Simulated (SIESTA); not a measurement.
**A series of single points on Er**

System: Er (Fm-3m, 1 atom in the cell).
Method: Kohn-Sham DFT of a periodic cell, PBE, PseudoDojo 3+ lanthanides (4f in the core), converted to PSML, spin-polarised (SIESTA 5.4.2).

The 7 runs differ only in the geometry, by an even scaling of the cell at fixed fractional positions. The structure derives from a Materials Project entry.

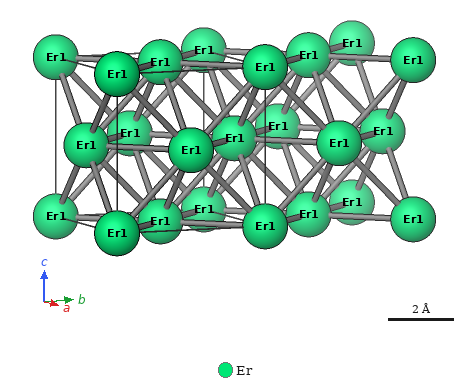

Figure 1. The structure of run 4 (ball-and-stick view of the cell 4 times as large as that of the calculation, set on its symmetry axes, repeated 1 × 2 × 1, seen slightly off an axis; atoms are numbered from 1 in the order of the input).

**Input file of run 4**
```
SystemName                      Er
SystemLabel                     Er
NumberOfSpecies                 1
NumberOfAtoms                   1
%block ChemicalSpeciesLabel
  1  68 Er
%endblock ChemicalSpeciesLabel

UseStructFile                   true

%block kgrid.MonkhorstPack
    9   0   0  0.0
    0   9   0  0.0
    0   0   9  0.0
%endblock kgrid.MonkhorstPack
XC.Functional                   GGA
XC.Authors                      PBE
PAO.BasisSize                   DZP
PAO.EnergyShift                 0.002 Ry
Mesh.Cutoff                     800 Ry
Spin                            polarized
%block DM.InitSpin
    1   3.000
%endblock DM.InitSpin
OccupationFunction              FD
ElectronicTemperature           0.05 eV
MaxSCFIterations                200
SCF.MustConverge                false
SCF.Mixer.Method                Pulay
SCF.Mixer.Weight                0.1
SCF.Mixer.History               10
SCF.DM.Tolerance                5.0e-05
SCF.H.Tolerance                 1.0e-03 eV
WriteForces                     true
Charge.Mulliken                 end
Charge.Hirshfeld                end
Charge.Voronoi                  end
SaveRho                         true
SaveElectrostaticPotential      true
%block SyntheticAtoms
  1
  6 6 5 5
  2.0 0.0 1.0 0.0
%endblock SyntheticAtoms
```

**File Er.STRUCT_IN of run 4**
```
   0.0000000000     2.4798434248     2.4798434248
   2.4798434248     0.0000000000     2.4798434248
   2.4798434248     2.4798434248     0.0000000000
1
1  68    0.0000000000     0.0000000000     0.0000000000
```

Command:
```bash
siesta Er.fdf > Er.out 2>&1
```

Lattice vectors (Å) and fractional positions of run 4:
```
   0.000000    2.479843    2.479843
   2.479843    0.000000    2.479843
   2.479843    2.479843    0.000000
Er  0.000000  0.000000  0.000000
```

Run 2 has the same physical settings and fractional positions; its lattice vectors (Å) are:
```
   0.000000    2.446328    2.446328
   2.446328    0.000000    2.446328
   2.446328    2.446328    0.000000
```

**Results, with one run withheld**

```tsv
run	volume per atom (Å³)	free energy per atom, from the lowest run given (meV)	pressure (GPa)
1	28.670	10.75	2.52
2	29.280	?	?
3	29.890	0.00	0.37
4	30.500	0.49	−0.60
5	31.110	4.55	−1.51
6	31.720	11.92	−2.34
7	32.330	22.37	−3.11
```

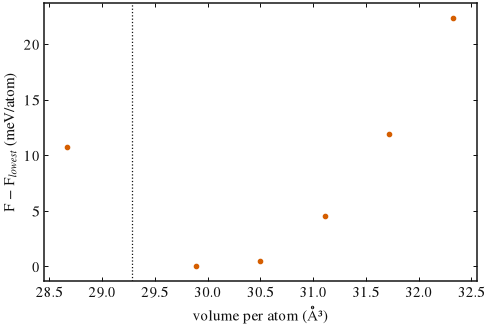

Figure 2. Free energy per atom of the runs given; the dotted line marks run 2.

What should run 2 give?

A cubic polynomial in V^(−2/3) (the Birch–Murnaghan form), fitted to the 6 runs given, misses them by under 0.01 meV per atom. With x = V^(−2/3) − 0.10207 Å⁻², it reads F = 1.2538 − 2419.8 x + 9.8195e+05 x² − 6.901e+06 x³ (meV per atom). At run 2 it gives 3.32 meV per atom, and the run itself gives 3.34. The slope of the fit gives a pressure −dF/dV of 1.40 GPa there, and the run prints 1.40 GPa. The fit has its minimum at 30.112 Å³ per atom, where V d²F/dV² gives 48.3 GPa: the bulk modulus at this level, since symmetry fixes the shape and the positions.

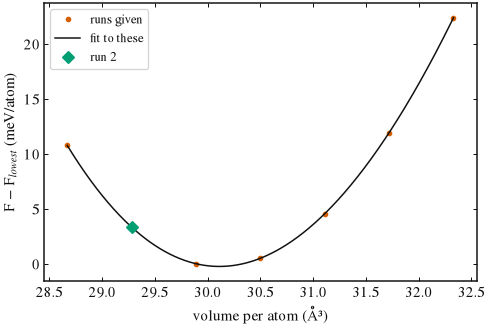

Figure 3. The fit and the withheld run.

**Some lines of the output (run 2)**
```
[...]
outcell: Cell volume (Ang**3)        :     29.2802
stepf: Fermi-Dirac step function
siesta: Etot    =     -1227.965393
siesta: FreeEng =     -1227.976968
        iscf     Eharris(eV)        E_KS(eV)     FreeEng(eV)     dDmax    Ef(eV) dHmax(eV)
siesta: E_KS(eV) =            -1228.1581
siesta: E_KS - E_eggbox =     -1228.1581
siesta: Etot    =     -1228.158056
siesta: FreeEng =     -1228.170496
siesta:         Fermi =      -3.773464
siesta: Cell volume =         29.280198 Ang**3
    Orbital volume contribution        =           2.098443 eV
```

Notes: Points of doubt noted for this run: mulliken charges of long orbitals; trivalent lanthanide file without f moment. With a small basis of atomic orbitals these values can differ much from converged plane-wave results.

Timing: 7 timed runs behind this (PBE single point) took 98 s to 2.2 min of wall time each (median 1.8 min), on one thread of Arm Neoverse V1. The hosts were shared with other jobs, which can slow a run.
